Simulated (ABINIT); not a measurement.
# Bands of BP along high-symmetry lines

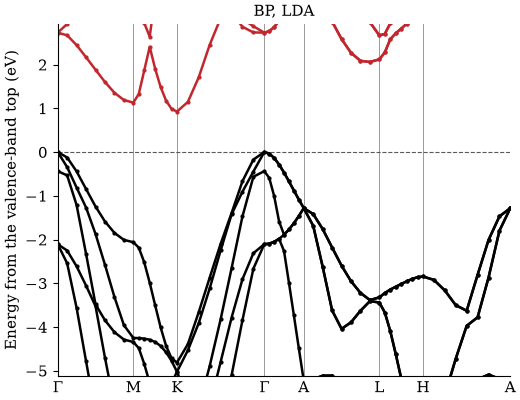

BP, hexagonal, space group P6₃mc (No. 186), a = 3.188 Å and c = 5.290 Å. The bands below were computed with LDA in ABINIT (a plane-wave cutoff of 925 eV). Dots are the computed points. Zero is the top of the valence band.

Along this path the valence-band top lies at Γ and the conduction-band bottom at K. That makes an indirect gap of 0.92 eV. Vertical transitions start at 2.73 eV, at Γ. Gaps from LDA tend to fall short of measured ones, often by a third or more. This is not the usual form of BP, which has the space group F4̄3m.

Measured cost of this study's runs, whether or not they are used above (ABINIT, LDA, BP, 4 atoms, cutoff 34 Ha), all on 8 MPI ranks of Arm Neoverse V1, shared host:

| run | k-mesh | wall time |
| --- | --- | --- |
| SCF | 6×6×4 | 4.6 s |
| bands | – | 7.2 s |

Each time is that of one step. Some steps read the files of earlier runs, which need not all be listed here.
